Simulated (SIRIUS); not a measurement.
System: Re, space group P6_3/mmc (No. 194).

Starting cell:
```
CELL_PARAMETERS angstrom
2.76639 0.00000 0.00000
-1.38319 2.39576 0.00000
0.00000 0.00000 8.93885
ATOMIC_POSITIONS crystal
Re 0.66667 0.33333 0.75000
Re 0.00000 0.00000 0.50000
Re 0.33333 0.66667 0.25000
Re 0.00000 0.00000 0.00000
```

Computed with SIRIUS 7.12.0: all-electron LAPW DFT, no spin polarisation; energies at scaled volumes of the given cell, shape and fractions fixed, counted from the fit's minimum, third-order Birch-Murnaghan fit. Level: PBEsol.

- k mesh: 11×11×3
- occupations: Fermi–Dirac
- smearing width: 0.05 eV
- potentials: all electron FP LAPW
- program settings: basis apw+lo standard, gk cutoff 3.68 1/bohr, pw cutoff 20 1/bohr

Predict the energy against volume. The volume takes the values 13.92, 14.22, 14.51, 14.81, 15.11, 15.40, 15.70 Å³/atom.

A third-order Birch–Murnaghan fit gives V0 = 14.55 Å³/atom, B0 = 391 GPa and B′ = 4.6. The energy is 35.57 meV/atom at volume 13.92 Å³/atom and 96.46 meV/atom at 15.70 Å³/atom; the lowest computed point is at volume 14.51 Å³/atom (0.09 meV/atom).

```json
{"volume (Å³/atom)": "13.92", "energy (meV/atom)": "35.57"}
{"volume (Å³/atom)": "14.22", "energy (meV/atom)": "9.48"}
{"volume (Å³/atom)": "14.51", "energy (meV/atom)": "0.09"}
{"volume (Å³/atom)": "14.81", "energy (meV/atom)": "5.61"}
{"volume (Å³/atom)": "15.11", "energy (meV/atom)": "24.49"}
{"volume (Å³/atom)": "15.40", "energy (meV/atom)": "55.16"}
{"volume (Å³/atom)": "15.70", "energy (meV/atom)": "96.46"}
```

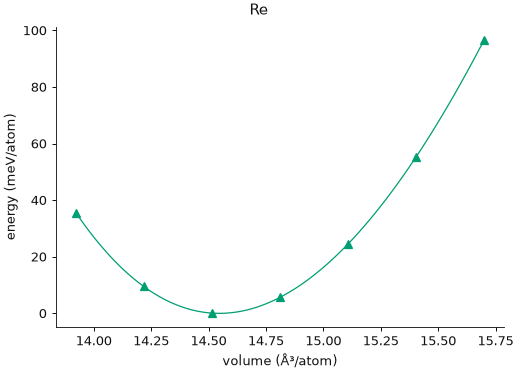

Note: shape and atomic fractions are frozen while scaling, which makes layered, chain and framework solids too stiff.

Cost: the PBEsol equation of state behind this (4 atoms in its input) took 30 min on one thread of Arm Neoverse V2. The host was shared, so the time is rough.
